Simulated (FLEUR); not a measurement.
## Electronic structure of CoO in real space

The calculation's input:

```
<?xml version="1.0" encoding="UTF-8" standalone="no"?>
<fleurInput fleurInputVersion="0.39">
   <comment>
      CoO                                                                                                 
   </comment>
   <calculationSetup>
      <cutoffs Kmax="4.83" Gmax="15.0" GmaxXC="15.0" numbands="0"/>
      <scfLoop itmax="60" minDistance="0.00001" maxIterBroyd="15" imix="Anderson" alpha="0.05" precondParam="0.0" spinf="2.0" sdNocoIR="T"/>
      <coreElectrons ctail="T" frcor="F" kcrel="0" coretail_lmax="0"/>
      <xcFunctional name="pbe" relativisticCorrections="F"/>
      <magnetism jspins="2"/>
      <soc l_soc="F" theta="0.0" phi="0.0" spav="F"/>
      <expertModes spex="0" secvar="F"/>
      <geometryOptimization l_f="T" forcealpha="1.0" forcemix="BFGS" epsdisp="0.0005" epsforce="0.0002"/>
      <ldaU l_linMix="F" mixParam="0.05" spinf="1.0"/>
   </calculationSetup>
   <cell>
      <bzIntegration valenceElectrons="23.0" mode="hist" fermiSmearingEnergy="0.00183747">
         <kPointListSelection listName="default-1"/>
         <!-- k-points included here -->
         <xi:include xmlns:xi="http://www.w3.org/2001/XInclude" href="kpts.xml"> </xi:include>
      </bzIntegration>
      <!-- symmetry operations included here -->
      <xi:include xmlns:xi="http://www.w3.org/2001/XInclude" href="sym.xml"> </xi:include>
      <bulkLattice scale="1.0">
         <bravaisMatrix>
            <row-1>   -2.8497069958968000     2.8497069958968000     3.9821207229907136</row-1>
            <row-2>    2.8497069958968000    -2.8497069958968000     3.9821207229907136</row-2>
            <row-3>    2.8497069958968000     2.8497069958968000    -3.9821207229907136</row-3>
         </bravaisMatrix>
      </bulkLattice>
   </cell>
   <atomSpecies>
      <species name="Cobalt (Co3.500" element="Co" atomicNumber="27">
         <mtSphere radius="2.03" gridPoints="691" logIncrement="0.018"/>
         <atomicCutoffs lmax="8" lnonsphr="8"/>
         <electronConfig flipSpins="F">
            <coreConfig>(1s1/2) (2s1/2) (2p1/2) (2p3/2)</coreConfig>
            <valenceConfig>(3s1/2) (3p1/2) (3p3/2) (4s1/2) (3d3/2) (3d5/2)</valenceConfig>
            <stateOccupation state="(3d3/2)" spinUp="2.0" spinDown="0.8"/>
            <stateOccupation state="(3d5/2)" spinUp="3.0" spinDown="1.2"/>
         </electronConfig>
         <energyParameters s="4" p="4" d="3" f="4"/>
         <lo type="SCLO" l="0" n="3" eDeriv="0"/>
         <lo type="SCLO" l="1" n="3" eDeriv="0"/>
         <lo type="SCLO" l="1" n="3" eDeriv="1"/>
         <lo type="SCLO" l="2" n="3" eDeriv="2"/>
         <lo type="SCLO" l="3" n="4" eDeriv="2"/>
      </species>
      <species name="Oxygen (O)" element="O" atomicNumber="8">
         <mtSphere radius="1.55" gridPoints="529" logIncrement="0.02"/>
         <atomicCutoffs lmax="8" lnonsphr="8"/>
         <electronConfig flipSpins="F">
            <coreConfig>(1s1/2)</coreConfig>
            <valenceConfig>(2s1/2) (2p1/2) (2p3/2)</valenceConfig>
            <stateOccupation state="(2p1/2)" spinUp="0.666667" spinDown="0.666667"/>
            <stateOccupation state="(2p3/2)" spinUp="1.333333" spinDown="1.333333"/>
         </electronConfig>
         <energyParameters s="2" p="2" d="3" f="4"/>
         <lo type="SCLO" l="0" n="2" eDeriv="2"/>
         <lo type="SCLO" l="1" n="2" eDeriv="2"/>
         <lo type="SCLO" l="2" n="3" eDeriv="2"/>
      </species>
   </atomSpecies>
   <atomGroups>
      <atomGroup species="Cobalt (Co3.500">
         <relPos label="                   1">.0000000000 .0000000000 .0000000000</relPos>
         <force calculate="T" relaxXYZ="TTT"/>
      </atomGroup>
      <atomGroup species="Oxygen (O)">
         <relPos label="                   2">1.000/2.000 1.000/2.000 .0000000000</relPos>
         <force calculate="T" relaxXYZ="TTT"/>
      </atomGroup>
   </atomGroups>
   <output dos="F" band="F" slice="F">
      <checks vchk="F" cdinf="F"/>
      <bandDOS minEnergy="-.5*Htr" maxEnergy="0.5*Htr" sigma="0.015" storeEVData="T"/>
      <vacuumDOS vacdos="F" integ="F" star="F" nstars="0" locx1="0.0" locy1="0.0" locx2="0.0" locy2="0.0" nstm="0" tworkf="0.0"/>
      <unfoldingBand unfoldBand="F" supercellX="1" supercellY="1" supercellZ="1"/>
      <plotting iplot="0" polar="F">
         <plot TwoD="T" vec1="  1.0  0.0  0.0" vec2="  0.0  1.0  0.0" vec3="  0.0  0.0  1.0" zero="  0.0  0.0  0.0" file="plot"/>
      </plotting>
      <chargeDensitySlicing numkpt="0" minEigenval="0.0" maxEigenval="0.0" nnne="0" pallst="F"/>
      <specialOutput eonly="F"/>
      <moessbauerParams electricFieldGradient="T" isomerShift="T" coreHyperfine="T" valenceHyperfine="T"/>
      <magneticCircularDichroism mcd="F" energyLo="-10.0" energyUp="0.0"/>
   </output>
  <!-- We include the file relax.xml here to enable relaxations (see documentation) -->
  <xi:include xmlns:xi="http://www.w3.org/2001/XInclude" href="relax.xml"> <xi:fallback/> </xi:include>
</fleurInput>
```

Launched as:

```sh
inpgen -f crystal.txt -profile fastHighL; fleur_MPI
```

Below, planes, directions and counts refer to the conventional cell (a = 3.02 Å, b = 3.02 Å, c = 4.21 Å, α = 90.00°, β = 90.00°, γ = 90.00°).

Space group I4/mmm; spin-polarised.

Theory: Kohn-Sham DFT of a periodic cell, PBE, all-electron in FLEUR.

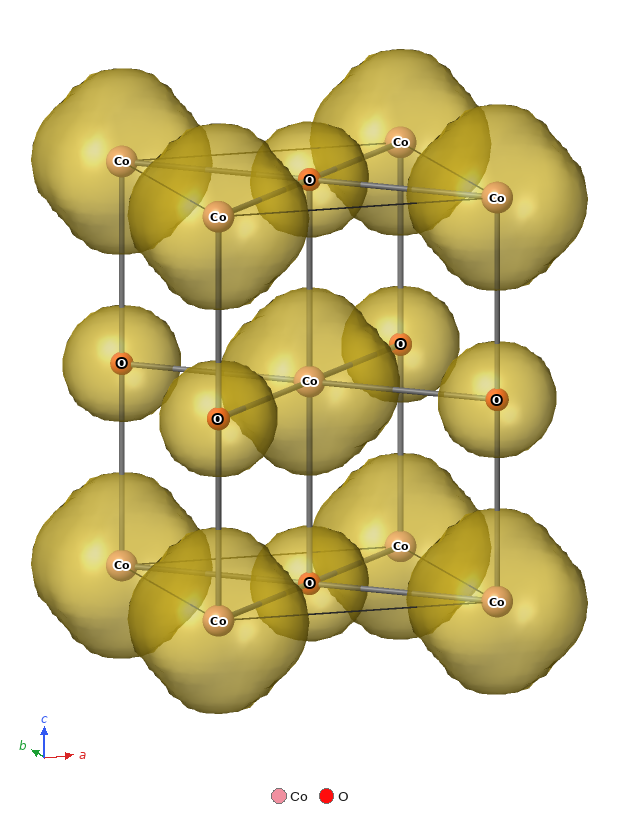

Figure 1. Isosurfaces of the magnetisation density (up minus down) at +0.1 (yellow) and −0.1 e/Å³ (cyan), seen at an oblique angle. Sticks mark near contacts.

Describe the spin distribution.

Answer. The spin density sits on Co: +2.6 μB (×2) in one cell of 4 atoms, with smaller moments on other sites: O (up to +0.30 μB): parallel moments, as they must be, since the calculation's own cell holds one magnetic site. The cell of the calculation (2 atoms) carries 2.9 μB of net spin moment.

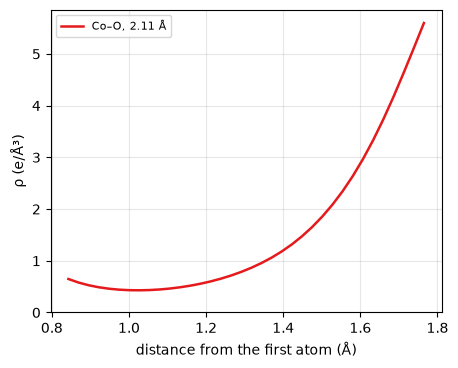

Figure 2. Total electron density along straight lines between neighbouring atoms. The curves leave out the atomic cores.

What can be read from the curves?

Answer. Co–O (2.11 Å): the density is about 0.43 e/Å³ at the midpoint.

Cost: the PBE single point behind this (2 atoms in its input) needed 9.4 min of wall time on one thread of Arm Neoverse V2. The host was shared, so the time is rough.
